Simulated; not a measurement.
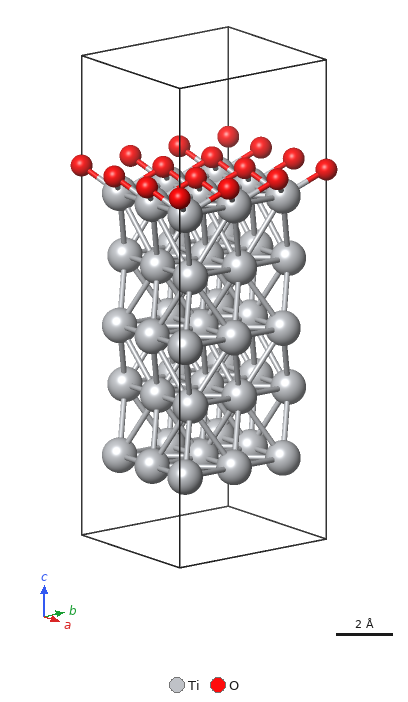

*The structure (ball-and-stick view of the 3 × 3 repeat of the cell, with the vacuum cut short, seen slightly off an axis).*

Ti₅O: single-point calculation

- system: Ti₅O (slab, 6 atoms in the cell)
- method: DFT, r2SCAN, plane waves, PAW, no spin polarisation

The structure derives from an entry of the Crystallography Open Database. Figures and captions count atoms from 1; the log counts them from 0 in places.

**Input file**
```yaml
crystal:
  lattice:
    - [2.935796943, 0.0, 0.0]
    - [-1.4678984715, 2.542474733, 0.0]
    - [0.0, 0.0, 28.2723858137]
  atoms:
    - { symbol: Ti, position: [0.6666666667, 0.3333333333, 0.3006467178] }
    - { symbol: Ti, position: [0.3333333333, 0.6666666667, 0.3826382578] }
    - { symbol: Ti, position: [0.6666666667, 0.3333333333, 0.4663808461] }
    - { symbol: Ti, position: [0.3333333333, 0.6666666667, 0.54722474] }
    - { symbol: Ti, position: [0.6666666667, 0.3333333333, 0.6352641168] }
    - { symbol: O, position: [0.0, 0.0, 0.6654797038] }
basis:
  ecutwfc: 500
kpoints:
  mp_grid: { grid: [12, 12, 1] }
hamiltonian:
  xc: r2scan
scf:
  occupations: { method: tetrahedron }
output:
  forces: true
  eigenvalues: true
efield:
  axis: 3
  dipole_correction: true
  ramp_width: 0.04
```

Run on 2 threads of Intel Xeon (Granite Rapids), 32 GiB of memory available, shared host.

Run as:
```bash
dft run input.yaml --threads 2 --pin off --max-ram 5120MiB --backend cpu --events-out ev --progress --plain --runs-dir out
```

**Log**
```
Warning: output.forces, output.stress, relax.cell or npt_langevin: where a Kohn–Sham band that disperses or a degenerate level is filled in part under the method tetrahedron, the forces or the stress that this run publishes need not agree with its energy (scf.occupations.method in the input reference, under Limitations); prefer a smearing scheme for the forces or the stress
Engine: dft, x86_64-unknown-linux-gnu
Pseudopotentials: kind: paw
Pseudopotential: Ti, paw, valence charge 12, recommended cutoff 500 eV (meta_gga), Ti.paw
Pseudopotential: O, paw, valence charge 6, recommended cutoff 500 eV (meta_gga), O.paw
Functional definition: r2SCAN
  parameter k0 = 0.174
  parameter k1 = 0.065
  parameter a1 = 4.9479
  exchange = r2scan_x(k0 = k0, k1 = k1, a1 = a1)
  correlation = r2scan_c
Crystal: 6 atoms, lattice volume = 211.030 Å³
Basis set: ecut = 500 eV, 5443 PW (Γ), exchange–correlation on 96×96×864 points (64 copies of the dense FFT grid, shifted against one another)
Bands: 40, of which v1, the nominal top of the filled ones, is band 33 counted from 1 (32 counted from 0)
Symmetry: 6 space group operations
Space group: P3m1 (ITA 156), of the structure as read, at distance tolerance 6.0e-5 Å
k-points: 19 of 144 (time reversal used)
Non-local potential: Ti, projectors of the file, l = 0: 3, l = 1: 2, l = 2: 3, l = 3: 1
Non-local potential: O, projectors of the file, l = 0: 2, l = 1: 2, l = 2: 1
PAW form: soft (Blöchl's): semilocal exchange-correlation on the pseudo side does not see the compensation charge
PAW frozen core: Ti, regenerated for the run's functional (the file was generated under x = pbe(κ = 0.804, μ = 0.2195149727645171), c = pbe(β = 0.06672455060314922))
PAW frozen core: O, regenerated for the run's functional (the file was generated under x = pbe(κ = 0.804, μ = 0.2195149727645171), c = pbe(β = 0.06672455060314922))
PAW one-centre angular grid: Ti, 590 points (default); XC on 160 Gauss nodes
PAW one-centre angular grid: O, 302 points (default); XC on 160 Gauss nodes
Initial density: superposition of atomic densities (neutral atoms: chi_scale 0, normalization atom), corrected by the library's trained network
Initial wavefunctions: pseudopotential atomic-orbital guess
Functional: x = r2scan, c = r2scan; τ floored in thin density (d = 2e-4 eV/Å³)
SCF iter   1: F=—  HF=-13091.503762 eV  |F-HF|=—  |Δ(HF+E_count)|=         —  Δρ=1.76e-2  dr2=1.09e1  dr2_τ=1.81e-1  ethr=1.77e-3  p=0.020 e·Å  D=1.67e-2 V/Å  ΔV_dip=-0.47 eV  dr2_dipole=5.98e0  V_vac-E_F(+/−)=3.58/4.05 eV  ⟨swp⟩=9.3  Hψ=3462  notcnv=0
efield: sawtooth ramp at fractional position 0.9631 (placed from the atoms, in the widest stretch of the axis that holds none; the zero of the levels goes with the place), width 0.0400; the density the first Hamiltonian is built on has a dipole p = 0.020 e·Å; the dipole correction subtracts the counter field D = 1.67e-2 V/Å, which shifts the + side's vacuum level by -0.47 eV against the − side's; the planar-averaged density in the ramp window peaks in size at 2.7e-5 e/Å³
preconditioner: auto → none  [metal: no gap  n_scr=20 (ndim 8)  ℏωp=12.5 eV  f_vac=0.519  sad-step TF]
SCF iter   2: F=—  HF=-13091.618822 eV  |F-HF|=—  |Δ(HF+E_count)|=   1.15e-1  Δρ=2.41e-2  dr2=1.95e1  dr2_τ=1.11e-1  ethr=1.77e-3  p=0.020 e·Å  D=1.69e-2 V/Å  ΔV_dip=-0.48 eV  dr2_dipole=8.91e0  V_vac-E_F(+/−)=3.76/4.24 eV  ⟨swp⟩=3.4  Hψ=1456  notcnv=0  defer=38  κ⁻¹=1.0e0(r=1)
SCF iter   3: F=—  HF=-13099.464521 eV  |F-HF|=—  |Δ(HF+E_count)|=    7.85e0  Δρ=1.12e-1  dr2=3.32e2  dr2_τ=1.39e0  ethr=1.77e-3  p=-0.052 e·Å  D=-4.49e-2 V/Å  ΔV_dip=1.27 eV  dr2_dipole=2.93e-2  V_vac-E_F(+/−)=8.25/6.98 eV  ⟨swp⟩=6.2  Hψ=2587  notcnv=0  defer=30  κ⁻¹=1.7e-1(r=2)
SCF iter   4: F=—  HF=-13091.878529 eV  |F-HF|=—  |Δ(HF+E_count)|=    7.59e0  Δρ=3.13e-2  dr2=2.67e1  dr2_τ=1.20e-1  ethr=1.77e-3  p=-0.021 e·Å  D=-1.76e-2 V/Å  ΔV_dip=0.50 eV  dr2_dipole=8.12e0  V_vac-E_F(+/−)=5.34/4.84 eV  ⟨swp⟩=4.5  Hψ=1469  notcnv=0  defer=37  κ⁻¹=4.7e-3(r=3)
SCF iter   5: F=—  HF=-13091.587719 eV  |F-HF|=—  |Δ(HF+E_count)|=   2.91e-1  Δρ=1.60e-2  dr2=2.63e0  dr2_τ=3.28e-2  ethr=1.77e-3  p=-0.007 e·Å  D=-6.20e-3 V/Å  ΔV_dip=0.18 eV  dr2_dipole=1.22e-1  V_vac-E_F(+/−)=4.80/4.62 eV  ⟨swp⟩=3.2  Hψ=1193  notcnv=0  defer=37  κ⁻¹=6.8e-4(r=4)
SCF iter   6: F=—  HF=-13091.538723 eV  |F-HF|=—  |Δ(HF+E_count)|=   4.90e-2  Δρ=1.15e-2  dr2=3.19e0  dr2_τ=1.63e-2  ethr=1.77e-3  p=-0.016 e·Å  D=-1.41e-2 V/Å  ΔV_dip=0.40 eV  dr2_dipole=1.05e0  V_vac-E_F(+/−)=4.83/4.43 eV  ⟨swp⟩=2.9  Hψ=1164  notcnv=0  defer=31  κ⁻¹=1.7e-4(r=5)
SCF iter   7: F=—  HF=-13091.480265 eV  |F-HF|=—  |Δ(HF+E_count)|=   5.85e-2  Δρ=3.20e-3  dr2=1.01e-1  dr2_τ=1.26e-3  ethr=1.77e-3  p=-0.019 e·Å  D=-1.60e-2 V/Å  ΔV_dip=0.45 eV  dr2_dipole=4.27e-2  V_vac-E_F(+/−)=4.87/4.41 eV  ⟨swp⟩=2.7  Hψ=1095  notcnv=0  defer=32  κ⁻¹=1.8e-5(r=6)
SCF iter   8: F=—  HF=-13091.478336 eV  |F-HF|=—  |Δ(HF+E_count)|=   1.93e-3  Δρ=1.41e-3  dr2=6.97e-2  dr2_τ=2.04e-4  ethr=1.52e-4  p=-0.012 e·Å  D=-1.01e-2 V/Å  ΔV_dip=0.28 eV  dr2_dipole=4.56e-2  V_vac-E_F(+/−)=4.94/4.66 eV  ⟨swp⟩=2.8  Hψ=1157  notcnv=0  defer=33  κ⁻¹=8.1e-6(r=7)
SCF iter   9: F=—  HF=-13091.477952 eV  |F-HF|=—  |Δ(HF+E_count)|=   3.84e-4  Δρ=8.99e-4  dr2=2.36e-2  dr2_τ=1.03e-4  ethr=1.06e-4  p=-0.020 e·Å  D=-1.68e-2 V/Å  ΔV_dip=0.48 eV  dr2_dipole=1.45e-2  V_vac-E_F(+/−)=5.04/4.56 eV  ⟨swp⟩=2.0  Hψ=866  notcnv=0  defer=34  κ⁻¹=1.8e-6(r=8)
SCF iter  10: F=—  HF=-13091.478348 eV  |F-HF|=—  |Δ(HF+E_count)|=   3.96e-4  Δρ=3.04e-4  dr2=6.05e-4  dr2_τ=9.61e-6  ethr=3.58e-5  p=-0.018 e·Å  D=-1.50e-2 V/Å  ΔV_dip=0.43 eV  dr2_dipole=1.55e-4  V_vac-E_F(+/−)=5.05/4.62 eV  ⟨swp⟩=1.7  Hψ=799  notcnv=0  defer=34  κ⁻¹=6.3e-7(r=8)
SCF iter  11: F=—  HF=-13091.478366 eV  |F-HF|=—  |Δ(HF+E_count)|=   1.74e-5  Δρ=1.62e-4  dr2=4.57e-4  dr2_τ=2.88e-6  ethr=9.16e-7  p=-0.018 e·Å  D=-1.56e-2 V/Å  ΔV_dip=0.44 eV  dr2_dipole=1.99e-4  V_vac-E_F(+/−)=5.07/4.63 eV  ⟨swp⟩=3.3  Hψ=1152  notcnv=0  defer=34  κ⁻¹=2.6e-7(r=8)
SCF iter  12: F=—  HF=-13091.478388 eV  |F-HF|=—  |Δ(HF+E_count)|=   2.27e-5  Δρ=5.47e-5  dr2=2.77e-5  dr2_τ=1.78e-7  ethr=6.92e-7  p=-0.018 e·Å  D=-1.56e-2 V/Å  ΔV_dip=0.44 eV  dr2_dipole=1.02e-5  V_vac-E_F(+/−)=5.07/4.63 eV  ⟨swp⟩=2.1  Hψ=846  notcnv=0  defer=34  κ⁻¹=2.6e-7(r=8)
SCF iter  13: F=—  HF=-13091.478390 eV  |F-HF|=—  |Δ(HF+E_count)|=   1.19e-6  Δρ=4.15e-5  dr2=6.48e-5  dr2_τ=1.55e-7  ethr=4.19e-8  p=-0.018 e·Å  D=-1.57e-2 V/Å  ΔV_dip=0.44 eV  dr2_dipole=3.20e-5  V_vac-E_F(+/−)=5.07/4.63 eV  ⟨swp⟩=2.5  Hψ=1091  notcnv=0  defer=34  κ⁻¹=4.5e-7(r=8)
SCF iter  14: F=—  HF=-13091.478393 eV  |F-HF|=—  |Δ(HF+E_count)|=   3.70e-6  Δρ=4.10e-5  dr2=8.14e-5  dr2_τ=1.85e-7  ethr=4.19e-8  p=-0.018 e·Å  D=-1.57e-2 V/Å  ΔV_dip=0.44 eV  dr2_dipole=3.57e-5  V_vac-E_F(+/−)=5.07/4.62 eV  ⟨swp⟩=2.2  Hψ=822  notcnv=0  defer=34  κ⁻¹=4.1e-7(r=8)
SCF iter  15: F=—  HF=-13091.478392 eV  |F-HF|=—  |Δ(HF+E_count)|=   1.03e-6  Δρ=6.61e-5  dr2=7.38e-5  dr2_τ=4.94e-7  ethr=4.19e-8  p=-0.018 e·Å  D=-1.57e-2 V/Å  ΔV_dip=0.44 eV  dr2_dipole=5.52e-6  V_vac-E_F(+/−)=5.07/4.62 eV  ⟨swp⟩=2.7  Hψ=946  notcnv=0  defer=34  κ⁻¹=1.8e-6(r=8)
SCF iter  16: F=—  HF=-13091.478392 eV  |F-HF|=—  |Δ(HF+E_count)|=   4.69e-7  Δρ=8.55e-6  dr2=6.36e-7  dr2_τ=6.26e-9  ethr=4.19e-8  p=-0.018 e·Å  D=-1.57e-2 V/Å  ΔV_dip=0.44 eV  dr2_dipole=1.07e-7  V_vac-E_F(+/−)=5.07/4.62 eV  ⟨swp⟩=2.5  Hψ=918  notcnv=0  defer=34  κ⁻¹=8.5e-7(r=8)
SCF iter  17: F=—  HF=-13091.478388 eV  |F-HF|=—  |Δ(HF+E_count)|=   3.49e-6  Δρ=2.20e-5  dr2=6.90e-6  dr2_τ=5.47e-8  ethr=9.63e-10  p=-0.018 e·Å  D=-1.57e-2 V/Å  ΔV_dip=0.44 eV  dr2_dipole=4.85e-7  V_vac-E_F(+/−)=5.07/4.62 eV  ⟨swp⟩=3.9  Hψ=1265  notcnv=0  defer=34  κ⁻¹=4.3e-6(r=8)
SCF iter  18: F=—  HF=-13091.478392 eV  |F-HF|=—  |Δ(HF+E_count)|=   3.77e-6  Δρ=3.81e-6  dr2=1.74e-7  dr2_τ=1.13e-9  ethr=9.63e-10  p=-0.018 e·Å  D=-1.57e-2 V/Å  ΔV_dip=0.44 eV  dr2_dipole=6.22e-8  V_vac-E_F(+/−)=5.07/4.62 eV  ⟨swp⟩=3.4  Hψ=1039  notcnv=0  defer=34  κ⁻¹=5.6e-6(r=8)
SCF iter  19: F=-13091.478391 eV  HF=-13091.478392 eV  |F-HF|=1.20e-7  |Δ(HF+E_count)|=   5.72e-7  Δρ=1.80e-6  dr2=7.48e-8  dr2_τ=2.46e-10  ethr=1.52e-10  p=-0.018 e·Å  D=-1.57e-2 V/Å  ΔV_dip=0.44 eV  dr2_dipole=5.06e-8  V_vac-E_F(+/−)=5.07/4.62 eV  ⟨swp⟩=10.5  Hψ=2817  notcnv=0
SCF 1 converged in 19 iterations: F = -13091.478391 eV  dr2 = 7.48e-8
  greatest PAW one-centre occupation: 1.001 electrons in one spin orbital (limit 2), on the Ti atom at site 4 (counted from 0), in its partial waves of l = 1
```

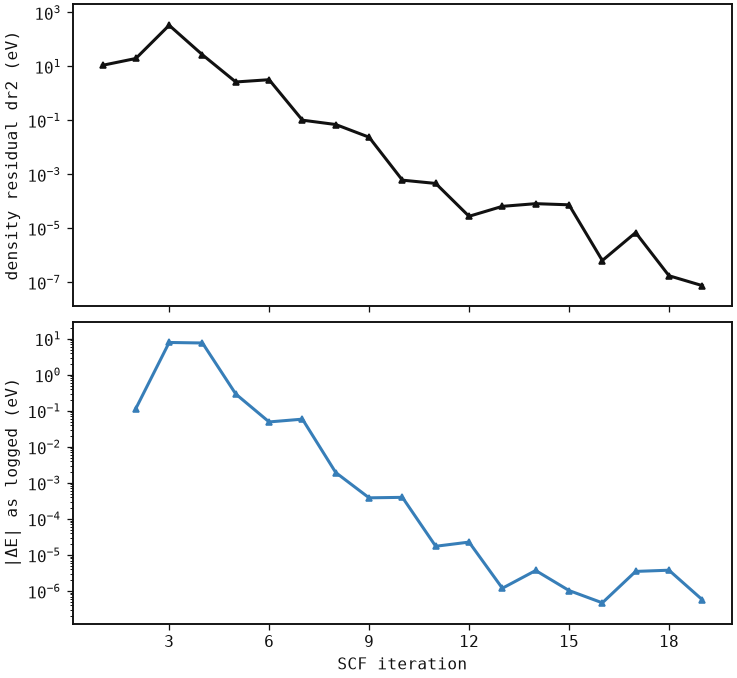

*Convergence of the self-consistent field: density residual dr2 and size of the energy change against the SCF iteration.*

The residual falls unevenly and jumps up by a factor of two or more 3 times on the way down.

```
SCF converged after 19 iterations
Stability not checked: this state was not tested for a lower state beside it, because cold or Methfessel-Paxton smearing, or corrected tetrahedra, fill the levels in a way that the test cannot read (fill_not_monotonic; see scf.lower_state_search)
Free energy (F): -13091.478391 eV
Harris-Foulkes:  -13091.478392 eV  (|F-HF|=1.20e-7)
Internal energy: -13091.478391 eV  (E = F + TS)
E sigma→0 (E₀):  -13091.478391 eV
Fermi energy:    3.151986 eV
Dipole field:    D = -0.015395 V/Å  (p = -0.017954 e·Å, saw-weighted, corrected)
Work function:   Φ+ = 5.0630 eV   Φ− = 4.6278 eV
Levels:          The Fermi level and band energies are counted from a zero that moves with the ramp; work functions are not
--- Per-component energies (eV) ---
  E_band       = -1525.520740
  E_kinetic    = 1538.000348
  E_local      = -82699.319787  (includes V_loc(G=0)·N_el)
  E_nonlocal   = 82.409491
  E_hartree    = 40602.504369
  E_xc         = -536.858089
  E_vxc        = -768.633825  (∫ρ·V_xc dr)
  E_paw        = -5442.733735  (= ΣΔE_a)
  E_vpaw       = -935.834525  (= ΣTr[D̂ρ^β])
  E_aug_tail   = 0.001445  (compensation charges beyond the density's cutoff)
  E_vtau       = 52.781020  (kinetic-family band-sum trace: ∫τ·v_τ [+ j·A + Jᵃ·Aᵃ] dr)
  E_efield     = 0.000138  (sawtooth field / dipole correction)
  E_vefield    = 0.042305  (∫n·V_field dr)
  E_ewald      = 33365.816655
  E_core_change = -1.299227  (= ΣΔE_core)
  E_smearing   = -0.000000  (= −TS)
  E_closure    = -0.000000  (closes the sum)
  Σ components = -13091.478391   (vs F -13091.478391, Δ=0.00e0)
--- Forces (eV/Å), atoms counted from 1 ---
  atom   1  Ti     0.00000000     0.00000000     0.56450049
  atom   2  Ti     0.00000000    -0.00000000    -0.57305216
  atom   3  Ti     0.00000000     0.00000000     0.01523347
  atom   4  Ti     0.00000000    -0.00000000    -0.00551899
  atom   5  Ti     0.00000000    -0.00000000     0.01230810
  atom   6  O      0.00000000     0.00000000    -0.01344388
  max |Σ_I F_I| component: 2.70e-5 eV/Å
--- Band table (eV; the first three rows and the last of 19) ---
  k-point 0: bands = ["-56.7168", "-56.2372", "-56.0405", "-55.9838", "-55.9187", "-31.9708", "-31.6851", "-31.6851", "-31.6259", "-31.4360", "-31.1427", "-31.1172", "-31.1172", "-30.9395", "-30.9357", "-30.9357", "-30.8958", "-30.8958", "-30.8351", "-30.8351", "-17.8717", "-3.4835", "-3.0462", "-2.8204", "-2.8204", "-2.1193", "-0.9276", "0.0482", "1.9855", "3.0259", "3.4284", "3.5671", "3.9652", "3.9652", "3.9838", "3.9866", "3.9866", "4.1285", "4.1285", "4.3787"]
  k-point 1: bands = ["-56.7108", "-56.2318", "-56.0343", "-55.9792", "-55.9149", "-31.9649", "-31.7309", "-31.6943", "-31.6158", "-31.4296", "-31.1697", "-31.1281", "-31.1252", "-30.9648", "-30.9567", "-30.9449", "-30.9112", "-30.9027", "-30.8638", "-30.8409", "-17.8310", "-3.3786", "-2.9699", "-2.8282", "-2.7796", "-1.9217", "-0.7448", "0.2193", "2.0324", "2.9596", "3.2294", "3.5032", "3.7377", "3.8340", "4.0104", "4.0756", "4.1094", "4.1402", "4.2369", "4.3229"]
  k-point 2: bands = ["-56.6943", "-56.2172", "-56.0170", "-55.9666", "-55.9048", "-31.9658", "-31.8353", "-31.7195", "-31.5890", "-31.4153", "-31.2547", "-31.1580", "-31.1468", "-31.0405", "-31.0165", "-30.9696", "-30.9525", "-30.9219", "-30.9178", "-30.8569", "-17.7249", "-3.3029", "-2.9928", "-2.6742", "-2.2928", "-1.3900", "-0.2568", "0.6724", "2.0594", "2.6379", "2.8976", "3.3001", "3.4042", "3.5420", "3.8334", "4.0857", "4.1946", "4.3417", "4.3913", "4.4968"]
  k-point 18: bands = ["-56.6146", "-56.1467", "-55.9219", "-55.9151", "-55.8589", "-32.2655", "-32.0600", "-31.7918", "-31.4923", "-31.4914", "-31.4640", "-31.3326", "-31.3258", "-31.3036", "-31.2144", "-31.1941", "-31.1241", "-31.0995", "-31.0261", "-30.9902", "-17.2961", "-3.4680", "-2.1815", "-1.9463", "1.5660", "1.6577", "1.7445", "1.8008", "1.8223", "1.8599", "2.3611", "2.3682", "2.6322", "2.6670", "3.0795", "3.2213", "3.2715", "3.4892", "4.7978", "4.9102"]
```

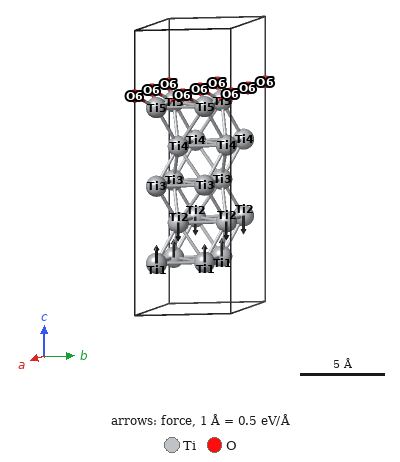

*Forces on the atoms as black arrows (ball-and-stick view of the 2 × 2 repeat of the cell, with the vacuum cut short, seen slightly off an axis; atoms are numbered from 1 in the order of the input); the smallest are left out.*

The largest act on Ti2 (0.57 eV/Å); Ti1 (0.56 eV/Å). The geometry is not a stationary point of this energy.

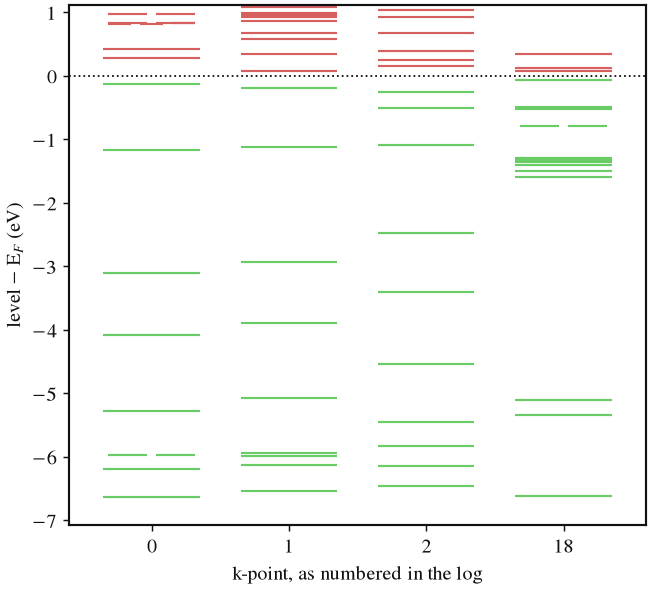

*Kohn–Sham levels near the Fermi level (dotted) at the few k-points that the log prints; levels within 0.02 eV of each other stand side by side.*

The system is metallic on the full mesh.

**Key numbers**

| quantity | value |
| --- | --- |
| outcome | converged |
| electrons treated | 66 |
| free energy | −13091.4784 eV |
| Fermi energy | 3.152 eV |
| gap on the k-point mesh | none (metallic) |
| largest force (length of the vector) | 0.573 eV/Å |
| wall time | 12 s (CPU time 23 s) |
| peak memory | 0.98 GiB |

Settings chosen away from the usual ones: scf.occupations.width removed; scf.occupations.method set to tetrahedron (from gaussian). Warnings of the run: forces and stress from tetrahedron occupations may miss the slope of the energy.
